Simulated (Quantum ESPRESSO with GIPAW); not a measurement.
# MgCO₃: ¹³C shift tensor and powder pattern

Magnesite (MgCO₃) in the trigonal space group R3̄c. The magnetic shielding tensors come from a GIPAW calculation (PBEsol, Quantum ESPRESSO), after atoms and cell had been relaxed. Shifts (zero: tetramethylsilane) follow from the shieldings by a line fitted to 4 measured values of other solids, which scatter about it by 0.4 ppm. The plot shows what the C site would give in a powder that doesn't spin, from the shielding tensor alone; couplings to other nuclei are left out, and 1.0 ppm of broadening is added.

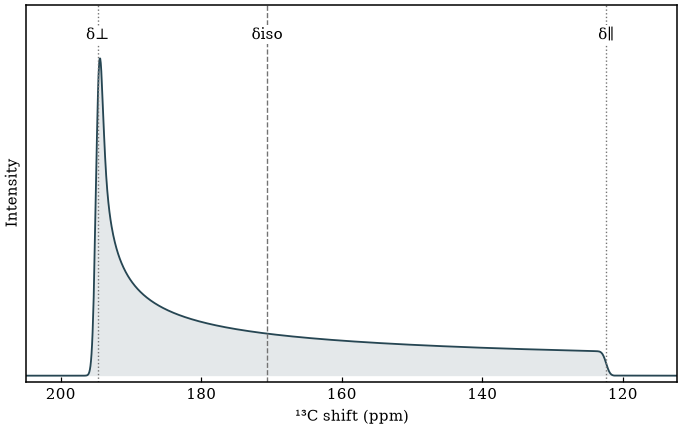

Each C atom has three O at 1.29 Å. Two of the three principal shifts coincide, so the pattern has one high edge at δ⊥ = 194.8 ppm, where the field lies across the unique axis, and runs out at δ∥ = 122.4 ppm, where it lies along it. Far more crystallites have the axis across the field than along it, which is why the edge at δ⊥ is the high one. The span is 72.4 ppm. Fast spinning at the magic angle would gather all this into one line at the mean, 170.6 ppm. The most shielded direction (δ₃₃) stands at right angles to the plane of the three O neighbours.

The run (Quantum ESPRESSO's gipaw.x, NMR shieldings, PBEsol, MgCO3, 10 atoms, k-mesh 4×4×4, cutoff 65 Ry) took 14 min on 4 MPI ranks of Arm Neoverse V1, shared host. The earlier runs whose files it reads are not counted.

[This study's Quantum ESPRESSO runs used a patched development version (8.0dev).]
